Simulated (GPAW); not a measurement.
# Energy-loss spectra of AlAs at finite momentum

What would EELS show for AlAs at finite q?

Program: GPAW 26.7.0. Level of theory: DFT, PBE, plane-wave PAW (GPAW data sets), scalar-relativistic, RPA, finite momentum transfer. Results are calculated unless marked as measured.

## (1) Starting point

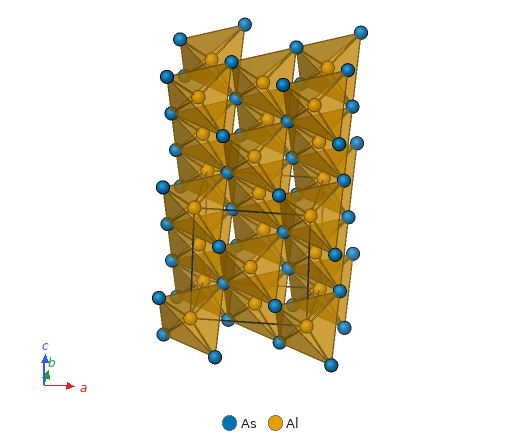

The cell as given, slightly off an axis (arsenic blue, aluminium orange). 1×1×2 cells are drawn. This picture shows the conventional cell, with its axes. Some periodic images of atoms are drawn too.

## (2) Ground state

First the ground state: is it a metal or has it a gap?

This step: DFT, PBE, plane-wave PAW (GPAW data sets), scalar-relativistic, ground state (GPAW 26.7.0).

Input file gs.py:

```python
from ase import Atoms
from ase.dft.bandgap import bandgap
from gpaw import GPAW, PW, FermiDirac

atoms = Atoms(['As', 'Al'],
              cell=[[0.000000000000, 2.830400000000, 2.830400000000],
                    [2.830400000000, 0.000000000000, 2.830400000000],
                    [2.830400000000, 2.830400000000, 0.000000000000]],
              scaled_positions=[[0.750000000000, 0.750000000000, 0.750000000000],
                                [0.000000000000, 0.000000000000, 0.000000000000]],
              pbc=[True, True, True])
atoms.calc = GPAW(mode=PW(500), xc='PBE', kpts={'size': (7, 7, 7), 'gamma': True},
                  occupations=FermiDirac(0.05), maxiter=150, txt='gs.txt')
print('energy (eV)', atoms.get_potential_energy())
print('Fermi level (eV)', atoms.calc.get_fermi_level())
print('valence electrons', atoms.calc.get_number_of_electrons())
print('gap (eV)', bandgap(atoms.calc, output=None)[0])
print('direct gap (eV)', bandgap(atoms.calc, direct=True, output=None)[0])
atoms.calc.write('gs.gpw')
```

Command:

```
OMP_NUM_THREADS=1 python gs.py
```

Numbers of over 12 decimals in the logs are rounded to 6 here.

What it wrote:

```text
__  _  _
 | _ |_)|_||  |
 |__||  | ||/\| - 26.7.0

Versions:
  Python: 3.12.14
  ASE:    3.29.0
  Numpy:  2.5.5
  Scipy:  1.18.1
  Libxc:  7.0.0

Input parameters:
  mode=PW(ecut=500.0),
  kpts=MonkhorstPack(size=(7, 7, 7), gamma=True),
  maxiter=150,
  occupations=Occupations(name='fermi-dirac', width=0.05, fixmagmom=False),
  xc=XC(name='PBE')

Diagonalizing LCAO Hamiltonian
Converting LCAO to pw mode

[...]
|          6 |         8.603 |     0.000 |
|          7 |         8.603 |     0.000 |

Gap: 1.542 eV
Transition (v -> c):
  (s=0, k=0, n=3, [0.00, 0.00, 0.00]) -> (s=0, k=16, n=4, [0.43, 0.43, 0.00])
Direct/indirect transitions are different
Direct gap: 2.064 eV
Transition at: (s=0, k=0, n=3, [0.00, 0.00, 0.00])

--- standard output ---
energy (eV) -9.348281
Fermi level (eV) 5.066964
valence electrons 8.0
gap (eV) 1.541863
direct gap (eV) 2.063680
[key lines of the parts left out:]
Converged in 8 steps
Free energy:      -9.348281
dipole moment: (-6.366476, -6.366476, -6.366476)  # |e|*Ang
```

Run time: 3.8 s. Hardware: 1 thread of Arm Neoverse V2, shared host; peak memory 0.13 GiB.

Read-outs, printed or worked out from the files:

* energy: -9.348 eV
* Fermi energy: 5.067 eV
* gap on the k-mesh: 1.542 eV
* direct gap on the mesh: 2.064 eV
* electrons: 8

There is a gap, 1.54 eV on this mesh (points off the mesh can give less).

## (3) Bands for the response

The response needs many more empty bands than the density does.

This step: DFT, PBE, plane-wave PAW (GPAW data sets), scalar-relativistic, bands at fixed density (GPAW 26.7.0).

Input file nscf.py:

```python
from ase.dft.bandgap import bandgap
from gpaw import GPAW, FermiDirac

calc = GPAW('gs.gpw').fixed_density(kpts={'size': (11, 11, 11), 'gamma': True}, nbands=34, convergence={'bands': 28},
                                    occupations=FermiDirac(0.001), txt='nscf.txt')
print('gap (eV)', bandgap(calc, output=None)[0])
print('direct gap (eV)', bandgap(calc, direct=True, output=None)[0])
print('top band over the Fermi level (eV)', min(calc.get_eigenvalues(kpt=k)[27] for k in range(len(calc.get_ibz_k_points()))) - calc.get_fermi_level())
calc.write('full.gpw', mode='all')
```

Command:

```
OMP_NUM_THREADS=1 python nscf.py
```

What it wrote:

```text
Diagonalizing LCAO Hamiltonian
Converting LCAO to pw mode
convergence criteria:
- Maximum integral of absolute [eigenst]ate change: 4e-08 eV^2 / valence electron
maximum number of iterations: 150

SCF iterations
|iter     |      energy | eigst |  dens |
|iter:   1||             | +3.59 |       |
|iter:   2||             | +1.89 |       |
|iter:   3||             | -0.05 |       |
[...]
|iter:   9||             | -6.46 |       |
|iter:  10||             | -7.07 |       |
|iter:  11||             | -7.62c|       |
SCF steps: 11
  __  _  _
 | _ |_)|_||  |
 |__||  | ||/\| - 26.7.0

Versions:
  Python: 3.12.14
  ASE:    3.29.0
  Numpy:  2.5.5
  Scipy:  1.18.1
  Libxc:  7.0.0

Input parameters:
  mode=PW(ecut=500.0),
  convergence={'bands': 28},
  gpts=array([21, 21, 21]),
  kpts=MonkhorstPack(size=(11, 11, 11), gamma=True),
  maxiter=150,
  nbands=34,
  occupations=Occupations(name='fermi-dirac', width=0.001, fixmagmom=False),
  parallel={},
  xc=XC(name='PBE')

--- standard output ---
gap (eV) 1.476547
direct gap (eV) 2.063680
top band over the Fermi level (eV) 28.703853
```

Elapsed: 38 s, on 1 thread; peak memory 0.18 GiB.

This step gave:

| Property | Result |
| --- | --- |
| gap on the k-mesh | 1.477 eV |

## (4) Loss at finite momentum

At finite momentum transfer the loss function −Im 1/ε shows plasmons and single-particle transitions.

This step: DFT, PBE, plane-wave PAW (GPAW data sets), scalar-relativistic, RPA, finite momentum transfer (GPAW 26.7.0).

Input file eels.py:

```python
import numpy as np
from gpaw.response.df import DielectricFunction

df = DielectricFunction('full.gpw', frequencies={'type': 'nonlinear', 'domega0': 0.03, 'omega2': 8},
                        ecut=60,
                        eta=0.2,
                        nbands=28,
                        txt='df.txt')
for i, q_c in enumerate([[0.0909090909, 0.0000000000, 0.0000000000], [0.2727272727, 0.0000000000, 0.0000000000], [0.5454545455, 0.0000000000, 0.0000000000]]):
    df.get_eels_spectrum(xc='RPA', q_c=np.array(q_c), filename=f'eels_{i}.csv')
```

Command:

```
OMP_NUM_THREADS=1 python eels.py
```

What it wrote:

```text
Using integrator: PointIntegrator
NonLinearFrequencyDescriptor(from 0.000 to 47.973 eV, 460 points)
Nonperiodic BCs:  [False False False]
Using integrator: PointIntegrator
NonLinearFrequencyDescriptor(from 0.000 to 47.973 eV, 460 points)
Nonperiodic BCs:  [False False False]

Calculating chi0 body with:
    Ground state adapter containing:
    Number of spins: 1
    Number of kpoints: 1331
    Number of irreducible kpoints: 56
    Number of completely occupied states: 4
    Number of partially occupied states: 4

    Linear response parametrization:
    q_c: [0.0909090909, 0.0, 0.0]
    Number of frequency points: 460
    Planewave cutoff: 60.0
    Number of bands: 28
    Number of planewaves: 58
    Broadening (eta): 0.2

Integrating chi0 body.

Symmetries of q_c:
    Direct symmetries (Uq -> q): 6
    Indirect symmetries (TUq -> q): 0
In total 6 allowed symmetries.

286 groups of equivalent kpoints. 78.512397% reduction.

Integral kind: spectral function
```

Elapsed: 22 s, on 1 thread; peak memory 0.27 GiB.

Numbers from this step:

- centre of weight of the strongest loss peak in the window: 15.96 eV

The momentum lies along (-0.58, 0.58, 0.58); shown as far as the bands summed reach, 29 eV. The loss function −Im 1/ε(q,E) by energy loss; read off at these points:

```csv
energy loss (eV),q = 0.17 Å⁻¹,q = 0.52 Å⁻¹,q = 1.05 Å⁻¹
0.00,0,0,0
2.50,0.00777,0.00564,0.00408
5.00,0.0746,0.0465,0.0331
7.50,0.154,0.147,0.109
10.00,0.306,0.260,0.212
12.50,0.743,0.673,0.414
15.00,2.75,1.84,0.578
15.83,3.10,2.07,0.773
17.17,2.60,2.68,1.01
17.50,2.28,2.47,1.06
20.00,1.01,1.43,1.55
22.16,0.507,0.716,1.84
22.50,0.446,0.663,1.60
25.00,0.362,0.383,0.720
27.50,0.241,0.209,0.326
```

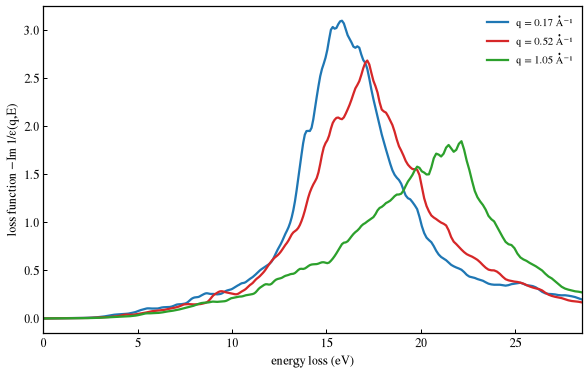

Loss function −Im 1/ε(q,E), plotted against energy loss.

The loss function −Im 1/ε(q,E) (q = 0.17 Å⁻¹) has its highest peak at 15.8 eV.

## (5) Outcome

```json
{"centre of weight of the strongest loss peak in the window (loss at finite momentum, q = 0.17 per Å)": "16.0 eV"}
```

At q = 0.17 Å⁻¹ the loss function has distinct maxima near 15.8 eV. Heights and fine structure depend on the k-mesh and the broadening typed. The window ends at 29 eV, and stronger loss can lie above it. Excitons are missing, and the PBE gap sets the onset of loss too low as a rule.

[Machine, clock and banner lines and Python warnings are left out of the logs.]

[Logs are printed without paths, hosts, clocks, repeated set-up lines and the standing remarks that a program may print on its own settings, such as how far it seeks lower states.]

[Hosts, paths, dates, database ids (printed as entryN), source tags and the programs' standing remarks are cut or masked in the printed files.]
